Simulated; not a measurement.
# N on a Al(110) slab cut from the Fm-3m phase: a line through a two-coordinate scan

One line of a two-coordinate grid on N on a Al(110) slab cut from the Fm-3m phase (4 atoms of substrate and one adsorbate in a 1 × 1 cell): height of N5 above the plane of Al4 is varied, at position of N5 along the diagonal of the surface cell, from above Al4 = 1.86 Å.

Computed with an electronic-structure code (DFT PBE, scalar-relativistic, plane waves, PAW, unless a step's input says otherwise).

6 further runs of the same task are left out: 6 set aside as unsound or not needed.

**1. Starting point**

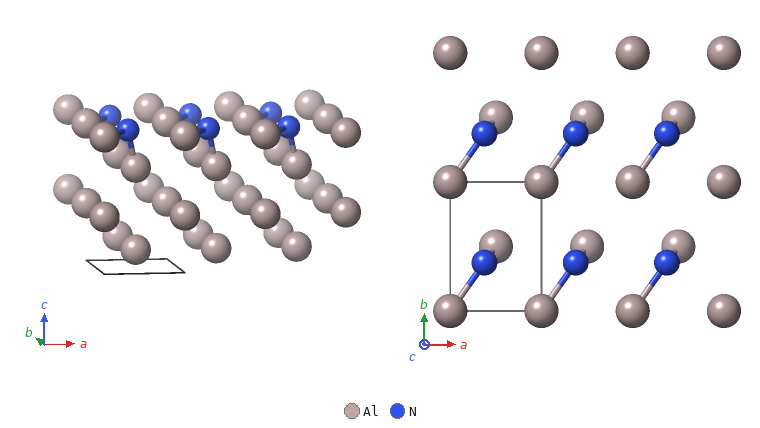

Start, viewed from the side (left, normal up) and from above (right); aluminium light grey, nitrogen blue; 3×2 surface cells, with atoms on the cell's edges repeated; the outline under the slab is one cell, and the vacuum is left out.

Structure file:

```cif
data_structure
_symmetry_space_group_name_H-M 'P1'
_symmetry_Int_Tables_number 1
_cell_length_a 2.8568
_cell_length_b 4.0401
_cell_length_c 21.2433
_cell_angle_alpha 90.000
_cell_angle_beta 90.000
_cell_angle_gamma 90.000
_cell_volume 245.18
loop_
_atom_site_label
_atom_site_type_symbol
_atom_site_symmetry_multiplicity
_atom_site_Wyckoff_symbol
_atom_site_fract_x
_atom_site_fract_y
_atom_site_fract_z
_atom_site_occupancy
Al1 Al 1 a 0.50000 0.50000 0.18829 1
Al2 Al 1 a 0.00000 0.00000 0.25553 1
Al3 Al 1 a 0.50000 0.50000 0.32486 1
Al4 Al 1 a 0.00000 0.00000 0.38804 1
N1 N 1 a 0.37500 0.37500 0.39040 1
```

This is the geometry of the first run shown, built on a cell relaxed beforehand with the same method.

**2. The scan**

Atoms count from 1 in the order of the input.

N is moved along a line over the surface and along the normal, above a rigid substrate.

First coordinate, position of N5 along the diagonal of the surface cell, from above Al4: 8 values from 0.00 to 4.33 Å, periodic. Second coordinate, height of N5 above the plane of Al4: 8 values from 0.05 to 3.67 Å.

Nothing else is relaxed. Points are written as (first, second).

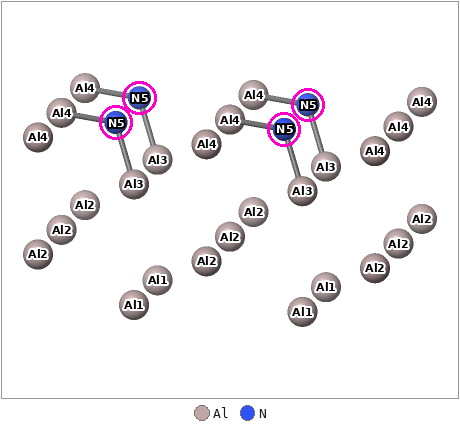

The geometry at (1.86 Å, 0.05 Å). Rings mark the moved atoms.

**3. Grid point (1.86 Å, 0.05 Å)**

The cell repeats along c, and a dipole correction in the vacuum removes the field between the copies.

Input file input.yaml:

```yaml
crystal:
  lattice:
    - [2.8567582918, 0.0, 0.0]
    - [0.0, 4.0400663207, 0.0]
    - [0.0, 0.0, 21.2432786975]
  atoms:
    - { symbol: Al, position: [0.5, 0.5, 0.1882948511] }
    - { symbol: Al, position: [0.0, 0.0, 0.2555339608] }
    - { symbol: Al, position: [0.5, 0.5, 0.3248649542] }
    - { symbol: Al, position: [0.0, 0.0, 0.3880417338] }
    - { symbol: "N", position: [0.375, 0.375, 0.3903954194], spin: 3.0 }
basis:
  ecutwfc: 420
kpoints:
  mp_grid: { grid: [9, 7, 1] }
hamiltonian:
  xc: pbe
  pseudopotentials: { kind: paw, paw: { folder: soft_1 } }
scf:
  occupations: { method: gaussian, width: 0.1 }
output:
  forces: true
  eigenvalues: true
  populations: true
magnetization:
  spin_polarized: true
efield:
  axis: 3
  dipole_correction: true
  ramp_width: 0.04
```

Started as:

```console
dft run input.yaml --threads 1 --pin off --max-ram 3072MiB --backend cpu --events-out ev --progress --plain --runs-dir out
```

The log of the run:

```text
Warning: RAYON_NUM_THREADS=1 ignored (pool sized by the plan → 1); use --threads N
Engine: dft, aarch64-unknown-linux-gnu
Pseudopotentials: kind: paw
Pseudopotential: Al, paw, valence charge 3, recommended cutoff 420 eV (normal), <dir>
Pseudopotential: N, paw, valence charge 5, recommended cutoff 420 eV (normal), <dir>
Functional definition: PBE
  parameter kappa = 0.804
  parameter beta = 0.06672455060314922
  exchange = pbe_x(kappa = kappa, mu = beta*pi^2/3)
  correlation = pbe_c(beta = beta)
Crystal: 5 atoms, lattice volume = 245.179 Å³
Basis set: ecut = 420 eV, 4811 PW (Γ), exchange–correlation on 40×60×288 points (8 copies of the dense FFT grid, shifted against one another)
Bands: 15, of which v1, the nominal top of the filled ones, is band 9 counted from 1 (8 counted from 0)
Symmetry: 1 space group operations
k-points: 32 of 63 (time reversal used)
Non-local potential: Al, projectors of the file, l = 0: 2, l = 1: 2, l = 2: 1
Non-local potential: N, projectors of the file, l = 0: 2, l = 1: 2, l = 2: 1
PAW form: soft (Blöchl's): semilocal exchange-correlation on the pseudo side does not see the compensation charge
PAW one-centre angular grid: Al, 110 points (default); XC on 64 Gauss nodes
PAW one-centre angular grid: N, 110 points (default); XC on 64 Gauss nodes
Initial density: superposition of atomic densities (neutral atoms: chi_scale 0, normalization atom)
Starting moments: Σ|m| = 3 μB on 1 of 5 sites
Initial wavefunctions: pseudopotential atomic-orbital guess
Functional: x = pbe(κ = 0.804, μ = 0.2195149727645171), c = pbe(β = 0.06672455060314922)
SCF iter   1: F=—  HF=-2533.447694 eV  |F-HF|=—  |Δ(HF+E_count)|=         —  Δρ=7.21e-2 (↑1.69e-2 ↓7.21e-2)  dr2=2.57e1  dr2_m=3.51e0  M=0.233 μB ∫|m|=0.680 μB  β_m=0.30  ethr=3.10e-3  p=-0.000 e·Å  D=-4.30e-7 V/Å  ΔV_dip=0.00 eV  dr2_dipole=2.36e0  V_vac-E_F(+/−)=6.86/6.86 eV  ⟨swp⟩=8.7  Hψ=7920  notcnv=0
efield: sawtooth ramp at fractional position 0.7693 (placed from the atoms, in the widest stretch of the axis that holds none; the zero of the levels goes with the place), width 0.0400; the density the first Hamiltonian is built on has a dipole p = -0.000 e·Å; the dipole correction subtracts the counter field D = -4.30e-7 V/Å, which shifts the + side's vacuum level by +0.00 eV against the − side's; the planar-averaged density in the ramp window peaks in size at 8.6e-7 e/Å³
preconditioner: auto → LDOS  [metal: Δε(μ)=0.039 eV  Ē_g=8.335 eV  σ=0.100 eV  W_gap=0.22  n_scr=20 (ndim 8)  ℏωp=9.2 eV  f_vac=0.561  D(μ)=1.62/eV (n_scr^D=6)]
spin=Collinear: LDOS preconditioning applied to the charge; magnetization (m = ρ↑ − ρ↓) channel mixes plain (no charge-response kernel on spin).
SCF iter   2: F=—  HF=-2531.597051 eV  |F-HF|=—  |Δ(HF+E_count)|=    1.85e0  Δρ=4.62e-2 (↑1.20e-2 ↓4.62e-2)  dr2=9.50e0  dr2_m=1.63e0  M=0.223 μB ∫|m|=0.586 μB  β_m=0.30  ethr=3.10e-3  p=-0.018 e·Å  D=-1.34e-2 V/Å  ΔV_dip=0.29 eV  dr2_dipole=8.14e-1  V_vac-E_F(+/−)=5.68/5.39 eV  ⟨swp⟩=2.9  Hψ=2476  notcnv=0  defer=109  κ⁻¹=1.0e0(r=1)
SCF iter   3: F=—  HF=-2530.460539 eV  |F-HF|=—  |Δ(HF+E_count)|=    1.14e0  Δρ=2.34e-2 (↑2.34e-2 ↓1.48e-2)  dr2=1.08e0  dr2_m=7.61e-1  M=0.306 μB ∫|m|=0.569 μB  β_m=0.30  ethr=3.10e-3  p=-0.043 e·Å  D=-3.16e-2 V/Å  ΔV_dip=0.67 eV  dr2_dipole=2.81e-1  V_vac-E_F(+/−)=3.95/3.28 eV  ⟨swp⟩=4.6  Hψ=2961  notcnv=0  defer=103  κ⁻¹=5.4e-3(r=2)
SCF iter   4: F=—  HF=-2530.670710 eV  |F-HF|=—  |Δ(HF+E_count)|=   2.10e-1  Δρ=1.79e-2 (↑1.24e-2 ↓1.79e-2)  dr2=3.37e-1  dr2_m=4.94e-1  M=0.197 μB ∫|m|=0.442 μB  β_m=0.30  ethr=3.10e-3  p=-0.027 e·Å  D=-2.00e-2 V/Å  ΔV_dip=0.42 eV  dr2_dipole=7.42e-5  V_vac-E_F(+/−)=4.36/3.93 eV  ⟨swp⟩=2.8  Hψ=2162  notcnv=0  defer=106  κ⁻¹=9.7e-4(r=3)
SCF iter   5: F=—  HF=-2530.773705 eV  |F-HF|=—  |Δ(HF+E_count)|=   1.03e-1  Δρ=1.33e-2 (↑1.33e-2 ↓8.94e-3)  dr2=2.38e-1  dr2_m=2.75e-1  M=0.172 μB ∫|m|=0.388 μB  β_m=0.30  ethr=1.98e-3  p=-0.012 e·Å  D=-8.78e-3 V/Å  ΔV_dip=0.19 eV  dr2_dipole=5.12e-2  V_vac-E_F(+/−)=3.82/3.63 eV  ⟨swp⟩=2.5  Hψ=1608  notcnv=0  defer=105  κ⁻¹=9.0e-5(r=4)
SCF iter   6: F=—  HF=-2530.828515 eV  |F-HF|=—  |Δ(HF+E_count)|=   5.48e-2  Δρ=9.14e-3 (↑9.14e-3 ↓8.64e-3)  dr2=1.67e-2  dr2_m=1.77e-1  M=0.130 μB ∫|m|=0.314 μB  β_m=0.30  ethr=1.40e-3  p=-0.011 e·Å  D=-8.03e-3 V/Å  ΔV_dip=0.17 eV  dr2_dipole=5.57e-3  V_vac-E_F(+/−)=3.90/3.73 eV  ⟨swp⟩=1.5  Hψ=1544  notcnv=0  defer=106  κ⁻¹=6.2e-5(r=5)
SCF iter   7: F=—  HF=-2530.876962 eV  |F-HF|=—  |Δ(HF+E_count)|=   4.84e-2  Δρ=7.36e-3 (↑6.81e-3 ↓7.36e-3)  dr2=2.47e-3  dr2_m=1.13e-1  M=0.098 μB ∫|m|=0.257 μB  β_m=0.38  ethr=9.82e-5  p=-0.006 e·Å  D=-4.48e-3 V/Å  ΔV_dip=0.10 eV  dr2_dipole=1.89e-5  V_vac-E_F(+/−)=3.88/3.79 eV  ⟨swp⟩=2.3  Hψ=1445  notcnv=0  defer=106
Mixer restart at iter 7: flushing history
spin-set hold released at iteration 7 (site moments contracting): the magnetisation degrees of freedom join the quasi-Newton model from the next iteration; the mixer history was flushed
SCF iter   8: F=—  HF=-2530.912847 eV  |F-HF|=—  |Δ(HF+E_count)|=   3.59e-2  Δρ=5.50e-3 (↑4.98e-3 ↓5.50e-3)  dr2=1.92e-3  dr2_m=6.16e-2  M=0.071 μB ∫|m|=0.203 μB  β_m=0.65  ethr=1.45e-5  p=-0.005 e·Å  D=-3.84e-3 V/Å  ΔV_dip=0.08 eV  dr2_dipole=2.56e-6  V_vac-E_F(+/−)=3.88/3.80 eV  ⟨swp⟩=2.0  Hψ=1418  notcnv=0  defer=106
density mixer auto → msr1: a metal under ldos (density of states about μ 0.86 of a free-electron gas's, 20 screened modes)
SCF iter   9: F=—  HF=-2530.958185 eV  |F-HF|=—  |Δ(HF+E_count)|=   4.53e-2  Δρ=3.90e-4 (↑3.90e-4 ↓3.52e-4)  dr2=5.06e-4  dr2_m=2.75e-4  M=0.003 μB ∫|m|=0.029 μB  β_m=0.79  ethr=1.13e-5  p=-0.003 e·Å  D=-2.45e-3 V/Å  ΔV_dip=0.05 eV  dr2_dipole=1.25e-4  V_vac-E_F(+/−)=3.86/3.81 eV  ⟨swp⟩=3.2  Hψ=2120  notcnv=0  defer=106
SCF iter  10: F=—  HF=-2530.959121 eV  |F-HF|=—  |Δ(HF+E_count)|=   9.35e-4  Δρ=1.59e-4 (↑1.41e-4 ↓1.59e-4)  dr2=2.47e-5  dr2_m=4.65e-5  M=0.002 μB ∫|m|=0.014 μB  β_m=0.90  ethr=2.97e-6  p=-0.003 e·Å  D=-2.12e-3 V/Å  ΔV_dip=0.04 eV  dr2_dipole=2.70e-7  V_vac-E_F(+/−)=3.86/3.82 eV  ⟨swp⟩=2.4  Hψ=1773  notcnv=0  defer=107
SCF iter  11: F=—  HF=-2530.959295 eV  |F-HF|=—  |Δ(HF+E_count)|=   1.75e-4  Δρ=4.24e-5 (↑4.24e-5 ↓3.54e-5)  dr2=6.14e-6  dr2_m=2.14e-6  M=0.001 μB ∫|m|=0.004 μB  β_m=0.84  ethr=1.46e-7  p=-0.003 e·Å  D=-1.85e-3 V/Å  ΔV_dip=0.04 eV  dr2_dipole=7.93e-7  V_vac-E_F(+/−)=3.86/3.82 eV  ⟨swp⟩=3.7  Hψ=2058  notcnv=0  defer=107
SCF iter  12: F=—  HF=-2530.959299 eV  |F-HF|=—  |Δ(HF+E_count)|=   4.23e-6  Δρ=1.74e-5 (↑1.40e-5 ↓1.74e-5)  dr2=6.69e-7  dr2_m=4.76e-7  M=0.001 μB ∫|m|=0.002 μB  β_m=0.92  ethr=3.61e-8  p=-0.003 e·Å  D=-1.96e-3 V/Å  ΔV_dip=0.04 eV  dr2_dipole=4.67e-9  V_vac-E_F(+/−)=3.86/3.82 eV  ⟨swp⟩=2.0  Hψ=1390  notcnv=0  defer=107
SCF iter  13: F=—  HF=-2530.959301 eV  |F-HF|=—  |Δ(HF+E_count)|=   2.10e-6  Δρ=5.04e-6 (↑4.28e-6 ↓5.04e-6)  dr2=2.46e-8  dr2_m=4.57e-8  M=0.000 μB ∫|m|=0.001 μB  β_m=0.96  ethr=5.88e-10  p=-0.003 e·Å  D=-1.93e-3 V/Å  ΔV_dip=0.04 eV  dr2_dipole=1.58e-10  V_vac-E_F(+/−)=3.86/3.82 eV  ⟨swp⟩=14.6  Hψ=7789  notcnv=0
SCF iter  14: F=—  HF=-2530.959302 eV  |F-HF|=—  |Δ(HF+E_count)|=   2.77e-7  Δρ=1.65e-6 (↑1.65e-6 ↓1.65e-6)  dr2=1.66e-8  dr2_m=4.61e-9  M=0.000 μB ∫|m|=0.000 μB  β_m=0.93  ethr=1.45e-10  p=-0.003 e·Å  D=-1.94e-3 V/Å  ΔV_dip=0.04 eV  dr2_dipole=5.59e-10  V_vac-E_F(+/−)=3.86/3.82 eV  ⟨swp⟩=6.4  Hψ=4202  notcnv=0
SCF iter  15: F=—  HF=-2530.959302 eV  |F-HF|=—  |Δ(HF+E_count)|=   3.97e-8  Δρ=5.86e-7 (↑5.86e-7 ↓5.62e-7)  dr2=4.33e-10  dr2_m=7.06e-10  M=0.000 μB ∫|m|=0.000 μB  β_m=0.96  ethr=9.74e-11  p=-0.003 e·Å  D=-1.94e-3 V/Å  ΔV_dip=0.04 eV  dr2_dipole=2.86e-11  V_vac-E_F(+/−)=3.86/3.82 eV  ⟨swp⟩=5.8  Hψ=3867  notcnv=0
SCF iter  16: F=—  HF=-2530.959302 eV  |F-HF|=—  |Δ(HF+E_count)|=   9.08e-9  Δρ=2.24e-7 (↑2.01e-7 ↓2.24e-7)  dr2=6.73e-11  dr2_m=9.12e-11  M=0.000 μB ∫|m|=0.000 μB  β_m=0.98  ethr=2.55e-12  p=-0.003 e·Å  D=-1.94e-3 V/Å  ΔV_dip=0.04 eV  dr2_dipole=5.71e-12  V_vac-E_F(+/−)=3.86/3.82 eV  ⟨swp⟩=4.6  Hψ=2941  notcnv=0
SCF iter  17: F=-2530.959302 eV  HF=-2530.959302 eV  |F-HF|=7.32e-11  |Δ(HF+E_count)|=  8.44e-10  Δρ=7.65e-8 (↑7.65e-8 ↓7.48e-8)  dr2=1.18e-11  dr2_m=1.09e-11  M=0.000 μB ∫|m|=0.000 μB  ethr=1.00e-12  p=-0.003 e·Å  D=-1.94e-3 V/Å  ΔV_dip=0.04 eV  dr2_dipole=1.64e-13  V_vac-E_F(+/−)=3.86/3.82 eV  ⟨swp⟩=2.8  Hψ=2188  notcnv=0
SCF 1 converged in 17 iterations: F = -2530.959302 eV  dr2 = 1.18e-11
WARN: the starting moments were not kept: the SCF closed with an absolute magnetisation of 1.3e-5 μB, where they sum to 3 μB in size (1 site). That is at most 0.1 of that sum. Measured as dr2_m measures the in/out step, that magnetisation stands 1.6e-11 eV from none, at or under the dr2_threshold of 1.0e-7 eV: it is no larger than a step whose dr2_m would equal this threshold. The system may hold no moment; this SCF shows only that its start led to no more than that. To try another start: raise the starting moments (crystal.atoms[].spin, magnetization.per_species, magnetization.initial_magnetization, or on a non-collinear deck that types none of these the spinor_matrix: blocks that start its atoms; where the total moment is fixed, keep their sum and leave initial_magnetization as it is; typed ones take the place of any that the run laid by itself, positive ones on a crystal's lanthanoids without a Hubbard term where scf.initial_density.shell_occupations: [] is typed) or, if the notice of its spin-set hold's release reads "site moments contracting" or "site moments show no strong build", lengthen the hold (scf.mixing.spin_hold: { on: { confirm: 4 } }). Each may lead to a state that holds a moment. A second SCF, from the converged charge density, with the starting moments and any scf.initial_density.shell_occupations laid on it anew, would have followed, and was not run: the deck does not ask for one (magnetization.retry_lost_moments is false, the default). To let it run, set magnetization.retry_lost_moments: true and run the deck again, where that key's refused combinations let it; where memory then withholds it, that run's warning says so.
SCF converged after 17 iterations
Magnetization: 0.0000 μB (8.5000 up, 8.5000 down)
Absolute magnetization: 0.0000 μB (∫|ρ↑−ρ↓|, with the PAW one-centre terms)
Spin contamination: 0.0000 ħ² per cell (⟨S²⟩ above its minimum at these occupations)
Per-site moments (μB) at R_I (Å): [(8.334714092913134e-8, 1.1784127953675), (3.526664284252213e-8, 1.161146064962427), (2.5530907030629372e-8, 0.6283611531247215), (9.322423492370011e-7, 0.7656793994856791), (-3.877473450639157e-8, 0.6283611531247215)]
Free energy (F): -2530.959302 eV
Harris-Foulkes:  -2530.959302 eV  (|F-HF|=7.32e-11)
Internal energy: -2530.951026 eV  (E = F + TS)
E sigma→0 (E₀):  -2530.955164 eV
Entropy (-TS):   -0.008276 eV (-1.655 meV/atom)
Fermi energy:    -0.328196 eV
Dipole field:    D = -0.001937 V/Å  (p = -0.002624 e·Å, saw-weighted, corrected)
Work function:   Φ+ = 3.8586 eV   Φ− = 3.8174 eV
Levels:          The Fermi level and band energies are counted from a zero that moves with the ramp; work functions are not
--- Per-component energies (eV) ---
  E_band       = -95.343755
  E_kinetic    = 219.607125
  E_local      = -4439.766061  (includes V_loc(G=0)·N_el)
  E_nonlocal   = 78.367504
  E_hartree    = 2135.655490
  E_xc         = -208.715203
  E_vxc        = -189.704296  (∫ρ·V_xc dr)
  E_paw        = -2006.592612  (= ΣΔE_a)
  E_vpaw       = -35.180615  (= ΣTr[D̂ρ^β])
  E_aug_tail   = 0.000849  (compensation charges beyond the density's cutoff)
  E_efield     = 0.000003  (sawtooth field / dipole correction)
  E_vefield    = 0.020712  (∫n·V_field dr)
  E_ewald      = 1690.491880
  E_smearing   = -0.008276  (= −TS)
  E_closure    = -0.000000  (closes the sum)
  Σ components = -2530.959302   (vs F -2530.959302, Δ=0.00e0)
--- Forces (eV/Å), atoms counted from 1 ---
  atom   1  Al     0.03023850    -0.03091046     0.41514580
  atom   2  Al    -0.13649778    -0.28188133    -0.34922378
  atom   3  Al     2.82821223     4.16862248   -10.59070763
  atom   4  Al    -0.50246906     1.11731445     0.01255094
  atom   5  N     -2.21948542    -4.97314354    10.51223642
  max |Σ_I F_I| component: 1.75e-6 eV/Å
--- Band table (eV; the first three rows and the last of 64) ---
  k-point 0 ↑: bands = ["-16.0232", "-9.9281", "-6.6914", "-5.4568", "-4.6544", "-3.1468", "-1.7170", "-1.5492", "-0.3584", "0.0114", "1.4903", "2.5655", "3.1881", "3.5099", "3.7065"]
  k-point 1 ↑: bands = ["-15.9746", "-9.7759", "-6.9312", "-6.0043", "-4.0219", "-3.2527", "-2.5681", "-1.6335", "-0.2692", "0.7320", "1.5823", "2.4519", "3.3647", "3.7026", "4.6018"]
  k-point 2 ↑: bands = ["-15.8599", "-9.3687", "-7.6979", "-5.8977", "-4.9911", "-3.5184", "-1.8432", "-1.5477", "-0.9829", "0.6616", "2.0715", "3.5712", "3.8726", "4.2754", "4.5784"]
  k-point 31 ↓: bands = ["-14.8393", "-7.2853", "-6.0104", "-4.7447", "-4.2219", "-3.3562", "-2.0849", "-0.8008", "-0.3482", "0.4358", "1.0322", "2.1872", "2.4777", "3.6366", "3.9496"]
--- Löwdin populations: 5 sites ---
  site symbol       q [e]    m [muB]
     0     Al      2.9159     0.0000
     1     Al      3.0410    -0.0000
     2     Al      2.5179     0.0000
     3     Al      2.3126     0.0000
     4      N      5.9541    -0.0000
  spilling = 0.015214 (of n_electrons = 17.000000)
```

Wall time 39 s (1 thread of Arm Neoverse V2, shared host); peak memory 0.5 GiB.

From the log: work function 3.86 eV (top face), 3.82 eV (bottom face).

[end of part 1 of 4]
